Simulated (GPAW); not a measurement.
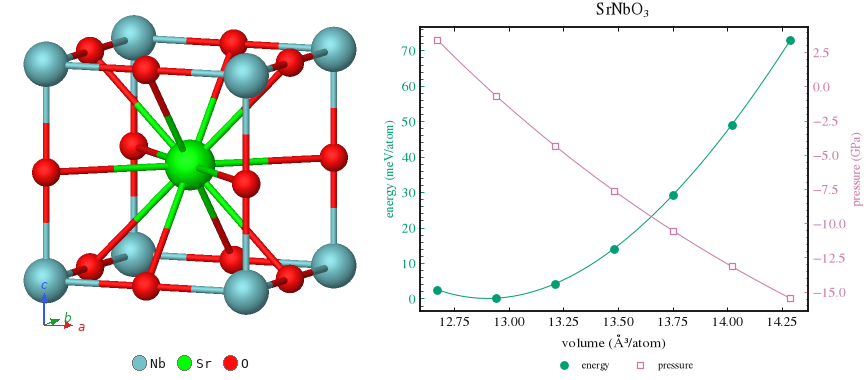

The picture above shows the energy and pressure against volume for SrNbO₃, space group Pm-3m (No. 221). The conventional cell is drawn beside the plot.

Cell as given: a = 4.070 Å, b = 4.070 Å, c = 4.070 Å, α = 90.00°, β = 90.00°, γ = 90.00°; 5 atoms.

Method: PAW DFT in plane waves, on a grid or in atomic orbitals, no spin polarisation; energies at scaled volumes of the given cell, shape and fractions fixed, counted from the fit's minimum, third-order Birch-Murnaghan fit (GPAW 26.7.0). Level: PBEsol.

```tsv
setting	value
k mesh	7×7×7
occupations	Fermi–Dirac
smearing width	0.05 eV
potentials	PAW data sets made by gpaw setup for the functional
wave cutoff	800 eV
program settings	basis pw
```

Q: What equilibrium volume and bulk modulus follow from the curve?

A: A third-order Birch–Murnaghan fit gives V0 = 12.90 Å³/atom, B0 = 187 GPa and B′ = 4.2.

Q: What does the pressure do across the range?

A: It falls from 3.39 GPa at volume 12.67 Å³/atom to −15.49 GPa at 14.29 Å³/atom, and changes sign near 12.90 Å³/atom.

The computed values:

```json
{"volume (Å³/atom)": "12.67", "energy (meV/atom)": "2.46", "pressure (GPa)": "3.39"}
{"volume (Å³/atom)": "12.94", "energy (meV/atom)": "0.07", "pressure (GPa)": "-0.70"}
{"volume (Å³/atom)": "13.21", "energy (meV/atom)": "4.15", "pressure (GPa)": "-4.35"}
{"volume (Å³/atom)": "13.48", "energy (meV/atom)": "14.05", "pressure (GPa)": "-7.62"}
{"volume (Å³/atom)": "13.75", "energy (meV/atom)": "29.14", "pressure (GPa)": "-10.54"}
{"volume (Å³/atom)": "14.02", "energy (meV/atom)": "48.94", "pressure (GPa)": "-13.15"}
{"volume (Å³/atom)": "14.29", "energy (meV/atom)": "72.95", "pressure (GPa)": "-15.49"}
```

Run time: the PBEsol equation of state behind this (5 atoms in its input) took 5 min on one thread of Arm Neoverse V2. The host was shared, so the time is rough.
